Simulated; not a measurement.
# CaSe (Fm-3m): from the cell to its phonons, part 3 of 3

How does CaSe (Fm-3m) vibrate, and is this structure a minimum?

DFT PBE, scalar-relativistic, plane waves, PAW.

So far, highest frequency on the path or at a solved wavevector (cm⁻¹): step 5 (phonons on a q mesh) 253. The relaxed cell has a = 5.958 Å (conventional setting).

The database entry behind the starting cell differs from later determinations by our own check (0.1 to 0.3 % short, probably kX units), so it need not match the best structure at ambient conditions.

## Step 6: The same by displaced supercells

Finite displacements in a 2×2×2 supercell give force constants from forces alone. They are exact at the wavevectors that the supercell holds, where they check the linear-response result.

File input.yaml:

```yaml
crystal:
  lattice:
    - [0.0, 2.9789659855, 2.9789659855]
    - [2.9789659855, 0.0, 2.9789659855]
    - [2.9789659855, 2.9789659855, 0.0]
  atoms:
    - { symbol: Ca, position: [0.0, 0.0, 0.0] }
    - { symbol: Se, position: [0.5, 0.5, 0.5] }
kpoints:
  mp_grid: { grid: [8, 8, 8] }
hamiltonian:
  xc: pbe
scf:
  occupations: { method: fixed }
output:
  eigenvalues: true
phonons:
  method: fd
  supercell: [2, 2, 2]
  temperatures: { t_max: 1000, t_step: 50 }
  qpath:
    path:
      - [[0.0, 0.0, 0.0], [0.5, 0.0, 0.5], [0.625, 0.25, 0.625]]
      - [[0.375, 0.375, 0.75], [0.0, 0.0, 0.0], [0.5, 0.5, 0.5], [0.5, 0.25, 0.75], [0.5, 0.0, 0.5]]
    npoints: 10
  non_analytic_term:
    high_frequency_dielectric_tensor: [[5.6237, 0.0, 0.0], [0.0, 5.6237, 0.0], [0.0, 0.0, 5.6237]]
    born_effective_charges:
      - { species: Ca, tensor: [[2.3781, 0.0, 0.0], [0.0, 2.3781, 0.0], [0.0, 0.0, 2.3781]] }
      - { species: Se, tensor: [[-2.3781, 0.0, 0.0], [0.0, -2.3781, 0.0], [0.0, 0.0, -2.3781]] }
    source: "zone-centre run at this cell"
```

Launch:

```sh
> dft run input.yaml --threads 4 --pin off --max-ram 7168MiB --backend cpu --events-out ev --progress --plain --runs-dir out
```

Numbers of over 12 decimals in the logs are rounded to 6 here.

Output:

```text
[...]
Crystal: 16 atoms, lattice volume = 422.977 Å³
Basis set: ecut = 420 eV, 8363 PW (Γ), exchange–correlation on 120×120×120 points (8 copies of the dense FFT grid, shifted against one another)
Bands: 125, of which v1, the nominal top of the filled ones, is band 104 counted from 1 (103 counted from 0)
Symmetry: 384 space group operations
k-points: 8 of 64
[...]
SCF iter   1: F=—  HF=-58320.024287 eV  |F-HF|=—  |Δ(HF+E_count)|=         —  Δρ=4.83e-8  dr2=2.37e-11  ethr=1.00e-12  ⟨swp⟩=3.0  Hψ=2539  notcnv=0  defer=20
[...]
SCF iter   2: F=-58320.024287 eV  HF=-58320.024287 eV  |F-HF|=7.28e-12  |Δ(HF+E_count)|=  7.28e-12  Δρ=1.87e-8  dr2=3.11e-12  ethr=1.00e-12  ⟨swp⟩=5.9  Hψ=3249  notcnv=0
SCF 1 converged in 2 iterations: F = -58320.024287 eV  dr2 = 3.11e-12
[...]
Symmetry: 8 space group operations
k-points: 13 of 64 (time reversal used)
[...]
SCF iter   8: F=-58320.024274 eV  HF=-58320.024274 eV  |F-HF|=2.18e-11  |Δ(HF+E_count)|=    0.00e0  Δρ=1.12e-8  dr2=6.80e-13  ethr=1.00e-12  ⟨swp⟩=5.1  Hψ=6038  notcnv=0
SCF 2 converged in 8 iterations: F = -58320.024274 eV  dr2 = 6.80e-13
[...]
SCF iter   7: F=-58320.024273 eV  HF=-58320.024273 eV  |F-HF|=1.46e-11  |Δ(HF+E_count)|=  1.02e-10  Δρ=3.52e-8  dr2=4.86e-12  ethr=1.00e-12  ⟨swp⟩=4.2  Hψ=7206  notcnv=0
SCF 3 converged in 7 iterations: F = -58320.024273 eV  dr2 = 4.86e-12
[...]
SCF converged after 2 iterations
Free energy (F): -58320.024287 eV
[...]
Internal energy: -58320.024287 eV  (E = F + TS)
E sigma→0 (E₀):  -58320.024287 eV
Fermi energy:    6.830707 eV
[...]
--- Band table (eV; the first three rows and the last of 8) ---
  k-point 0: bands = [... 100 lower, 5.9184, 6.8307, 6.8307, 6.8307, 8.9136, 8.9136, 8.9136, 10.0626, ... 17 higher]
  k-point 1: bands = [... 100 lower, 5.8807, 6.0814, 6.6029, 6.6029, 9.3440, 9.3440, 9.3440, 10.4119, ... 17 higher]
  k-point 2: bands = [... 100 lower, 6.1620, 6.1620, 6.1620, 6.1620, 10.2440, 10.2440, 10.2440, 10.2440, ... 17 higher]
  k-point 7: bands = [... 100 lower, 5.9628, 5.9628, 5.9628, 5.9628, 10.2633, 10.2633, 10.2633, 10.2633, ... 17 higher]
--- Phonons: 2 displaced members + reference (amplitude 0.0025 Å, Σ member SCF iterations 15) ---
  symmetry images taken by strict's conditions (phonons.symmetry_images: auto; settled by no image being taken that strict refuses)
  ASR residual: 1.737e-4 → 0.000e0 eV/Å²; symmetrization residual: 1.569e-4 eV/Å²
  largest component of a force at the reference: 6.4e-29 eV/Å
  ASR residual per site (eV/Å²): 1.06e-4 1.74e-4
  Γ frequencies (cm⁻¹): 0.00 0.00 0.00 169.19 169.19 169.19
[...]
```

Elapsed: 40 s, on 4 threads of Arm Neoverse V1, shared host; peak memory 1.5 GiB.

Numbers from this step:

```
atoms in the supercell               : 16
sum-rule residual before enforcement : 1.74e-4 eV/Å²
```

Interpolated from a 2×2×2 supercell, rough between the solved points, with the LO-TO term (at Γ the limit along the path; where Γ stands inside the path, tables give the limit on arrival). The phonon branches at the labelled points (cm⁻¹):

| point | branch 1 | branch 2 | branch 3 | branch 4 | branch 5 | branch 6 |
| --- | --- | --- | --- | --- | --- | --- |
| Γ | 0 | 0 | 0 | 169 | 169 | 253 |
| X | 82 | 82 | 121 | 174 | 174 | 185 |
| U | 92 | 114 | 120 | 162 | 188 | 189 |
| jump to K | 92 | 114 | 120 | 162 | 188 | 189 |
| Γ | 0 | 0 | 0 | 169 | 169 | 253 |
| L | 114 | 114 | 145 | 145 | 154 | 247 |
| W | 106 | 106 | 121 | 166 | 185 | 185 |
| X | 82 | 82 | 121 | 174 | 174 | 185 |

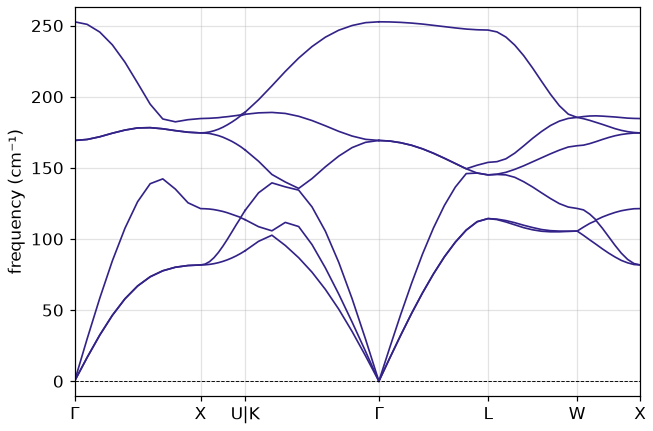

Phonon branches along the path.

The phonon density of states has structure finer than the step of the table below, so its rows give means over 20 cm⁻¹, whole bins alone (the curve runs from 1 to 253 cm⁻¹). Peaks (cm⁻¹: height): 103.0: 0.0577, 111.0: 0.0852, 133.0: 0.0520, 177.0: 0.0715.

Tetrahedra on a 18×18×18 mesh, mean over bins of 2 cm-1. Interpolated from a 2×2×2 supercell, rough between the solved points. Table of phonon density of states by wavenumber; means over each step:

| wavenumber (cm⁻¹) | phonon density of states (1/cm⁻¹/cell) |
| --- | --- |
| 20 | 4.9e-4 |
| 40 | 0.00238 |
| 60 | 0.00707 |
| 80 | 0.0265 |
| 100 | 0.0503 |
| 120 | 0.0387 |
| 140 | 0.0364 |
| 160 | 0.0447 |
| 180 | 0.0482 |
| 200 | 0.0146 |
| 220 | 0.0149 |
| 240 | 0.0152 |

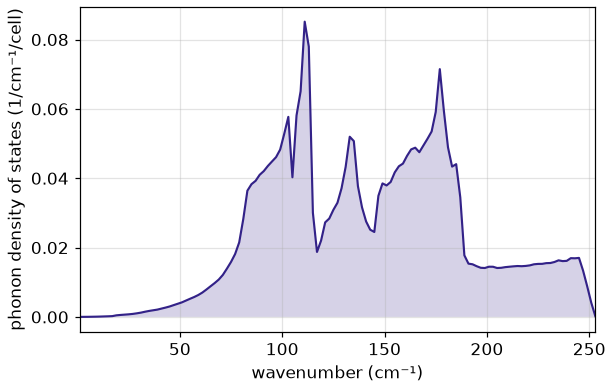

Phonon density of states against wavenumber.

At Γ the two methods differ by at most 0.0 cm⁻¹.

## Step 7: Outcome

| Item | Value |
| --- | --- |
| space group after relaxation (within 0.01 Å) | Fm-3m |
| volume per atom | 26.4 Å³ |
| gap on the k-mesh | 2.08 eV |
| highest optical mode at the zone centre (no LO-TO term) | 169 cm⁻¹ |
| top of the zone-centre spectrum with the field | 253 cm⁻¹ |
| lowest optical zone-centre mode | 169 cm⁻¹ |
| mean high-frequency dielectric constant | 5.62 |
| mean static dielectric constant | 12.5 |
| largest Born charge (third of the trace) | 2.38 e |
| lowest mode on the q mesh (acoustic modes at Γ apart) | 61.9 cm⁻¹ |
| highest frequency on the path or at a solved wavevector | 253 cm⁻¹ |
| zero-point energy per atom | 26.7 meV |
| heat capacity at 300 K | 23.9 J/(mol atoms K) |
| vibrational entropy at 300 K | 36.2 J/(mol atoms K) |
| Debye temperature (second moment) | 280 K |
| imaginary modes on the 4×4×4 q mesh | none |

The structure is a minimum as far as tested: no mode is imaginary at the 8 irreducible wavevectors of the 4×4×4 mesh, and the softest away from the acoustic zeros lies at 62 cm⁻¹. Without the field, the optical modes at Γ form one degenerate level at 169 cm⁻¹. The highest mode in this list at Γ, 169.2 cm⁻¹, has its largest share on Ca (66 % of the kinetic energy). With the macroscopic field of the longitudinal modes the top of the zone-centre spectrum lies at 253 cm⁻¹, against 169 cm⁻¹ without it. Lattice motion raises the mean dielectric constant from 5.624 to 12.54. The strongest infrared line is at 169 cm⁻¹. Finite displacements and linear response differ by 0.0 cm⁻¹ in the highest zone-centre mode. These are harmonic frequencies at zero temperature: anharmonic shifts, linewidths and thermal expansion are left out.

[Logs are printed without paths, hosts, clocks, repeated set-up lines and the standing remarks that a program may print on its own settings, such as how far it seeks lower states.]

[Hosts, paths, dates, database ids (printed as entryN), source tags and the programs' standing remarks are cut or masked in the printed files.]
